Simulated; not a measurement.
# BiSe₂ monolayer: how its atoms lie

BiSe₂ monolayer; a = 7.619 Å and b = 4.070 Å in the plane at 105.5°. This is the relaxed structure, by LDA with D3(BJ) dispersion.

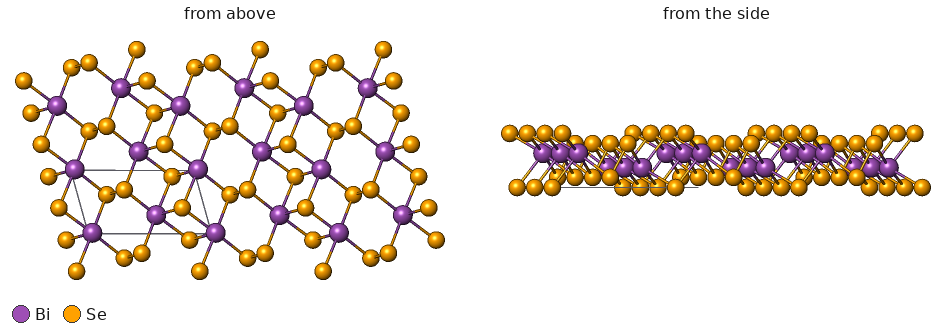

From bottom to top the planes hold Se, Se, Bi, Bi, Se, Se, and the layer measures 3.34 Å from the lowest to the highest nuclei. Around each Bi lie five Se, at the corners of a distorted square pyramid, 2.69–2.93 Å away.

Run time: 2.9 min on 4 threads of Arm Neoverse V1, shared host (cell relaxation, LDA-D3(BJ), BiSe2, 6 atoms, k-mesh 8×8×1, cutoff 420 eV).
